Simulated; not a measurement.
# AlGaPH (quintet): one geometry, many settings

Aim: run AlGaPH (quintet) at one geometry under a spread of methods and options, and see what each costs and gives.

Program: an electronic-structure code, Gaussian basis. Level of theory: the settings change from run to run. These are calculated values, not measurements.

27 further runs of the same task are left out: 2 for a known fault of the program, 11 that didn't finish, 14 set aside as unsound or not needed.

## (1) The geometry

The geometry is a PBE0/def2-TZVP stationary point (not a proven minimum) of the parent state, kept for this charge and spin. No spin-orbit coupling is included. The filled d shell of Ga may be among the frozen orbitals whatever the setting's name suggests; the logs give the count.

4 atoms, charge 0, spin multiplicity 5.

Atoms are counted from 1 here; the program's logs count them from 0.

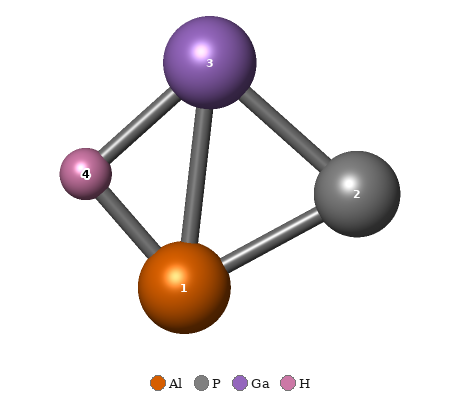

The geometry (aluminium orange, phosphorus grey, gallium purple, hydrogen pink); atoms are numbered from 1 in the order of the file.

## (2) BCCD on UHF/cc-pVDZ

in.yaml reads:

```yaml
crystal:
  periodic: [false, false, false]
  atoms:
    - {symbol: Al, position_ang: [0.000000, 1.003938, 1.483451]}
    - {symbol: P, position_ang: [0.000000, -1.182613, 0.896493]}
    - {symbol: Ga, position_ang: [0.000000, 0.110828, -0.971553]}
    - {symbol: H, position_ang: [0.000000, 1.800570, -0.053547]}
basis:
  gaussian: {orbitals: cc-pVDZ}
magnetization: {spin_polarized: true, initial_magnetization: 4}
correlation: {method: bccd, electrons: outside_noble_gas, diis_vectors: 1}
scf: {omitted_lower_state_checks: [cluster_reference]}
```

Launch:

```sh
dft run in.yaml --threads 1 --pin off --events-out ev --progress --plain --max-ram 2393MiB
```

What it wrote, cut to the lines that bear on the results:

```text
Functional definition: HF
  name "HF"
  cite "Fock, Z. Phys. 61, 126 (1930) doi:10.1007/BF01340294"
  parent pbe
[...]
740 factors; integrals over basis functions are off by at most 1.0e-3 eV
[...]
mean field -68201.44113010 eV, -2506.3567329341 hartree, gradient 3.5e-6 eV, S^2 6.030220; 5 other end points of the search recorded, 0 dependent functions left out
24 core orbitals not correlated: weight in the atoms' cores, before any rotation towards them, 0.997 or more for the frozen orbitals, at most 0.003 for the correlated occupied ones
reference -68201.44113010 eV, -2506.3567329341 hartree; 8, 4 occupied and 36, 40 virtual orbitals, 740 factors
second order -4.76206631 eV of doubles, -0.00000000 eV of singles
cycle   1  -5.43508129 eV  change   -6.7e-1 eV  update   9.2e-2
[...]
cycle  49  -5.80390025 eV  change    1.8e-6 eV  update   7.3e-6
Total energy: -68207.24503035 eV, -2506.5700223341 hartree
Checks for a lower state left out: cluster_reference
```

Wall time 7 s (1 thread of Arm Neoverse V2, shared host).

From the report: ⟨S²⟩ of the determinant 6.030 (pure quintet: 6.00); correlation -5.8039 eV; largest double amplitude 0.07.

## (3) HF/cc-pVDZ

in.yaml: that of step 2 with these lines changed.

```diff
@@ -9,4 +9,5 @@
   gaussian: {orbitals: cc-pVDZ}
-magnetization: {spin_polarized: true, initial_magnetization: 4}
-correlation: {method: bccd, electrons: outside_noble_gas, diis_vectors: 1}
-scf: {omitted_lower_state_checks: [cluster_reference]}
+magnetization: {spin_polarized: false, initial_magnetization: 4}
+hamiltonian: {xc: hf}
+accuracy: high
+output: {orbitals: {seedname: orbitals}}
```

Same command.

What it wrote, cut to the lines that bear on the results:

```text
Functional definition: HF
  name "HF"
  cite "Fock, Z. Phys. 61, 126 (1930) doi:10.1007/BF01340294"
  parent pbe
[...]
1486 factors; integrals over basis functions are off by at most 4.4e-9 eV
[...]
mean field -68201.22597778 eV, -2506.3488262322 hartree, gradient 2.9e-8 eV, S^2 6.000000; 5 other end points of the search recorded, 0 dependent functions left out
reference -68201.22597778 eV, -2506.3488262322 hartree; 32, 28 occupied and 36, 40 virtual orbitals, 1486 factors
Total energy: -68201.22597778 eV, -2506.3488262322 hartree
```

Run time: 8 s. Hardware: 1 thread of Arm Neoverse V2, shared host.

## (4) MP2 on ROHF/cc-pVDZ

in.yaml: that of step 3 with these lines changed.

```diff
@@ -10,4 +10,3 @@
 magnetization: {spin_polarized: false, initial_magnetization: 4}
-hamiltonian: {xc: hf}
-accuracy: high
-output: {orbitals: {seedname: orbitals}}
+correlation: {method: mp2, electrons: valence}
+output: {forces: true}
```

Launched as before.

What it wrote, cut to the lines that bear on the results:

```text
Functional definition: HF
  name "HF"
  cite "Fock, Z. Phys. 61, 126 (1930) doi:10.1007/BF01340294"
  parent pbe
[...]
740 factors; integrals over basis functions are off by at most 1.0e-3 eV
[...]
mean field -68201.22578707 eV, -2506.3488192237 hartree, gradient 2.8e-6 eV, S^2 6.000000; 4 other end points of the search recorded, 0 dependent functions left out
[...]
19 core orbitals not correlated: weight in the atoms' cores, before any rotation towards them, 1.000 or more for the frozen orbitals, at most 0.000 for the correlated occupied ones
reference -68201.22578707 eV, -2506.3488192237 hartree; 13, 9 occupied and 36, 40 virtual orbitals, 740 factors
second order -5.39701915 eV of doubles, -0.12437243 eV of singles
[...]
Total energy: -68206.74717866 eV, -2506.5517266220 hartree
Atom 0 at     0.000000     1.003938     1.483451 Å, force     0.000000     1.870224    -0.091035 eV/Å
Atom 1 at     0.000000    -1.182613     0.896493 Å, force    -0.000000    -3.477743     1.545483 eV/Å
Atom 2 at     0.000000     0.110828    -0.971553 Å, force     0.000000     1.861865    -1.419902 eV/Å
Atom 3 at     0.000000     1.800570    -0.053547 Å, force     0.000000    -0.254346    -0.034546 eV/Å
Dipole moment:    -0.000000     0.193191     0.174712 e Å
```

It took 9 s on 1 thread of Arm Neoverse V2, shared host.

## (5) BCCD on UHF/cc-pVDZ

in.yaml: that of step 4 with these lines changed.

```diff
@@ -9,4 +9,3 @@
   gaussian: {orbitals: cc-pVDZ}
-magnetization: {spin_polarized: false, initial_magnetization: 4}
-correlation: {method: mp2, electrons: valence}
-output: {forces: true}
+magnetization: {spin_polarized: true, initial_magnetization: 4}
+correlation: {method: bccd, electrons: outside_noble_gas}
```

The command is unchanged.

What it wrote, cut to the lines that bear on the results:

```text
Functional definition: HF
  name "HF"
  cite "Fock, Z. Phys. 61, 126 (1930) doi:10.1007/BF01340294"
  parent pbe
[...]
740 factors; integrals over basis functions are off by at most 1.0e-3 eV
[...]
mean field -68201.44113010 eV, -2506.3567329341 hartree, gradient 3.5e-6 eV, S^2 6.030220; 16 other end points of the search recorded, 0 dependent functions left out
determinant -68201.44113010 eV, -2506.3567329341 hartree, with singles and doubles -68207.23319507 eV, -2506.5695873955 hartree
determinant -68201.36623063 eV, -2506.3539804294 hartree, with singles and doubles -68207.24024219 eV, -2506.5698463727 hartree
determinant -68201.36483091 eV, -2506.3539289904 hartree, with singles and doubles -68207.25184689 eV, -2506.5702728374 hartree
determinant -68200.12413064 eV, -2506.3083340965 hartree, with singles and doubles -68206.15821979 eV, -2506.5300827826 hartree
[...]
determinant -68198.24405709 eV, -2506.2392426679 hartree, with singles and doubles -68204.27812855 eV, -2506.4609907042 hartree
determinant -68201.44113010 eV, -2506.3567329341 hartree, with singles and doubles -68207.25390267 eV, -2506.5703483858 hartree
determinant -68201.36623063 eV, -2506.3539804294 hartree, with singles and doubles -68207.25471138 eV, -2506.5703781054 hartree
determinant -68201.36483091 eV, -2506.3539289904 hartree, with singles and doubles -68207.25785352 eV, -2506.5704935770 hartree
[...]
24 core orbitals not correlated: weight in the atoms' cores, before any rotation towards them, 0.998 or more for the frozen orbitals, at most 0.002 for the correlated occupied ones
reference -68201.36483091 eV, -2506.3539289904 hartree; 8, 4 occupied and 36, 40 virtual orbitals, 740 factors
second order -4.89562897 eV of doubles, -0.00000000 eV of singles
cycle   1  -5.88392419 eV  change    9.1e-3 eV  update   2.3e-2
[...]
cycle  14  -5.88205010 eV  change   -1.7e-6 eV  update   1.0e-5
Total energy: -68207.24688101 eV, -2506.5700903445 hartree
```

It took 30 s on 1 thread of Arm Neoverse V2, shared host.

From the report: ⟨S²⟩ of the determinant 6.036 (pure quintet: 6.00); correlation -5.8821 eV; largest double amplitude 0.07.

## (6) BCCD(T) on UHF/def2-SVP

in.yaml: that of step 5 with these lines changed.

```diff
@@ -8,4 +8,5 @@
 basis:
-  gaussian: {orbitals: cc-pVDZ}
+  gaussian: {orbitals: def2-SVP}
 magnetization: {spin_polarized: true, initial_magnetization: 4}
-correlation: {method: bccd, electrons: outside_noble_gas}
+correlation: {method: bccd_t, electrons: outside_noble_gas}
+scf: {lower_state_search: light}
```

Same command.

What it wrote, cut to the lines that bear on the results:

```text
Functional definition: HF
  name "HF"
  cite "Fock, Z. Phys. 61, 126 (1930) doi:10.1007/BF01340294"
  parent pbe
[...]
688 factors; integrals over basis functions are off by at most 1.1e-3 eV
[...]
mean field -68190.38776441 eV, -2505.9505292371 hartree, gradient 2.6e-6 eV, S^2 6.028560; 18 other end points of the search recorded, 0 dependent functions left out
determinant -68190.38776441 eV, -2505.9505292371 hartree, with singles and doubles -68196.11973063 eV, -2506.1611751104 hartree
determinant -68190.31721232 eV, -2505.9479364956 hartree, with singles and doubles -68196.11971104 eV, -2506.1611743907 hartree
determinant -68190.30897204 eV, -2505.9476336711 hartree, with singles and doubles -68196.14181299 eV, -2506.1619866223 hartree
determinant -68189.08955201 eV, -2505.9028208114 hartree, with singles and doubles -68195.02558906 eV, -2506.1209661493 hartree
[...]
determinant -68190.38776441 eV, -2505.9505292371 hartree, with singles and doubles -68196.14111204 eV, -2506.1619608627 hartree
determinant -68190.31721232 eV, -2505.9479364956 hartree, with singles and doubles -68196.14001701 eV, -2506.1619206211 hartree
determinant -68190.30897204 eV, -2505.9476336711 hartree, with singles and doubles -68196.14601422 eV, -2506.1621410147 hartree
24 core orbitals not correlated: weight in the atoms' cores, before any rotation towards them, 0.997 or more for the frozen orbitals, at most 0.003 for the correlated occupied ones
reference -68190.30897205 eV, -2505.9476336711 hartree; 8, 4 occupied and 41, 45 virtual orbitals, 688 factors
second order -4.86702484 eV of doubles, -0.00000000 eV of singles
cycle   1  -5.82708326 eV  change    1.0e-2 eV  update   2.0e-2
[...]
cycle  14  -5.82562130 eV  change   -1.4e-6 eV  update   8.5e-6
perturbative correction -0.29540818 eV, -0.0108560504 hartree
Total energy: -68196.43000153 eV, -2506.1725773557 hartree
```

It took 34 s on 1 thread of Arm Neoverse V2, shared host.

From the report: ⟨S²⟩ of the determinant 6.033 (pure quintet: 6.00); correlation -6.1210 eV; largest double amplitude 0.07.

## (7) CCSD/cc-pVDZ

in.yaml reads:

```yaml
crystal:
  periodic: [false, false, false]
  atoms:
    - {symbol: Al, position_ang: [0.000000, 1.003938, 1.483451]}
    - {symbol: P, position_ang: [0.000000, -1.182613, 0.896493]}
    - {symbol: Ga, position_ang: [0.000000, 0.110828, -0.971553]}
    - {symbol: H, position_ang: [0.000000, 1.800570, -0.053547]}
basis:
  gaussian: {orbitals: cc-pVDZ}
magnetization: {spin_polarized: false, initial_magnetization: 4}
hamiltonian: {xc: {name: r2SCAN}}
correlation: {method: ccsd, electrons: valence}
```

Same command.

What it wrote, cut to the lines that bear on the results:

```text
Functional definition: r2SCAN
  name "r2SCAN"
  cite "Furness, Kaplan, Ning, Perdew & Sun, J. Phys. Chem. Lett. 11, 8208 (2020) doi:10.1021/acs.jpclett.0c02405"
  cite "Furness, Kaplan, Ning, Perdew & Sun, J. Phys. Chem. Lett. 11, 9248 (2020) doi:10.1021/acs.jpclett.0c03077"
  parent r2scan
[...]
740 factors; integrals over basis functions are off by at most 1.0e-3 eV
[...]
mean field -68273.57481600 eV, -2509.0075969969 hartree, gradient 4.2e-6 eV, S^2 6.000000; 9 other end points of the search recorded, 0 dependent functions left out
[...]
19 core orbitals not correlated: weight in the atoms' cores, before any rotation towards them, 1.000 or more for the frozen orbitals, at most 0.000 for the correlated occupied ones
reference -68200.45935963 eV, -2506.3206535348 hartree; 13, 9 occupied and 36, 40 virtual orbitals, 740 factors
second order -6.15427342 eV of doubles, -0.59833646 eV of singles
cycle   1  -6.92327838 eV  change   -1.8e-1 eV  update   8.4e-2
[...]
cycle  14  -7.22956383 eV  change    1.2e-5 eV  update   1.6e-5
Total energy: -68207.68892347 eV, -2506.5863351054 hartree
```

Wall time 50 s (1 thread of Arm Neoverse V2, shared host).

From the report: correlation -7.2296 eV; T1 0.022; largest double amplitude 0.06. The orbitals are Kohn-Sham ones, so correlation energy and T1 don't compare with those on Hartree-Fock orbitals.

## (8) All runs side by side

Where basis and cores are those of an earlier UCCSDT(Q)/cc-pVDZ run (-68207.6158 eV), and the state is the same kind, the miss against it is given.

| level | correlated | functions | energy (eV) | from UCCSDT(Q) (meV) | time |
| --- | --- | --- | --- | --- | --- |
| BCCD on UHF/cc-pVDZ | outside noble gas | 68 | -68207.2450 | 370.8 | 7 s |
| HF/cc-pVDZ |  | 68 | -68201.2260 | 6389.8 | 8 s |
| MP2 on ROHF/cc-pVDZ | valence | 68 | -68206.7472 |  | 9 s |
| BCCD on UHF/cc-pVDZ | outside noble gas | 68 | -68207.2469 | 368.9 | 30 s |
| BCCD(T) on UHF/def2-SVP | outside noble gas | 73 | -68196.4300 |  | 34 s |
| CCSD/cc-pVDZ (on r2SCAN orbitals) | valence | 68 | -68207.6889 |  | 50 s |

## (9) Results

| quantity | value |
| --- | --- |
| runs | 6 |
| quickest | BCCD on UHF/cc-pVDZ, 7 s |
| slowest | CCSD/cc-pVDZ (on r2SCAN orbitals), 50 s |

What this shows: Total energies in different bases, with other cores or another treatment of relativity can't be set against each other. CCSD/cc-pVDZ (on r2SCAN orbitals) took 7 times as long as BCCD on UHF/cc-pVDZ; the jobs differ in more than the method. Among the correlated runs with a miss given, it spans +369 to +371 meV. Hartree-Fock, CASSCF and CASCI lack dynamic correlation by design.
